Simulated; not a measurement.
# Atomic motion in the optical modes of ZrH₂

ZrH₂ in the cubic space group Fm3̄m, a = 4.764 Å. The arrows show how the atoms move in two of the vibrations at the zone centre; half a period later all arrows turn round. Modes computed with PBEsol by density-functional perturbation theory on 4 × 4 × 4 wavevectors (a plane-wave cutoff of 980 eV and 16 × 16 × 16 k-points), at the computed lattice constants.

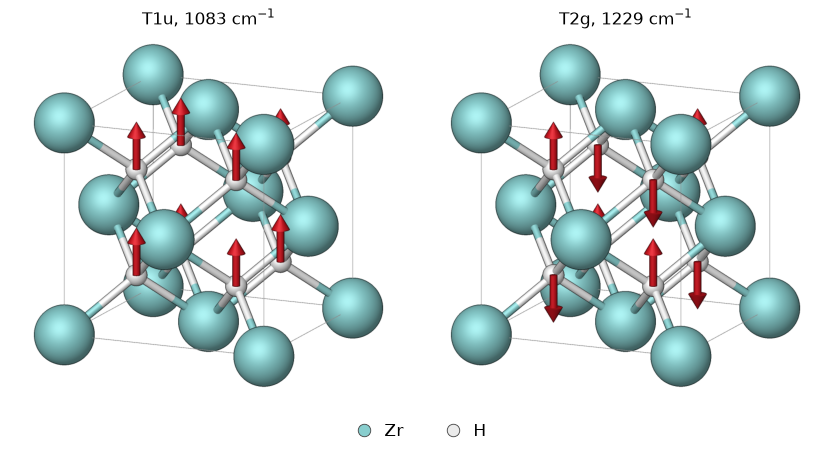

- The T1u mode at 1083 cm⁻¹ is threefold, so the motion can also point elsewhere; in it H has 98 % of the kinetic energy.
- The T2g mode at 1229 cm⁻¹ is threefold, so the motion can also point elsewhere; in it the Zr atom stays at rest and the H atoms move.

Away from the zone centre this structure has imaginary frequencies with PBEsol, so it isn't stable at this level.

The run says nothing on whether this crystal structure is the stable one.

Run time: 30 min on 4 threads of Arm Neoverse N1, shared host (DFPT phonons, PBEsol, ZrH2, 3 atoms, k-mesh 16×16×16, cutoff 979.6 eV, q-mesh 4×4×4).
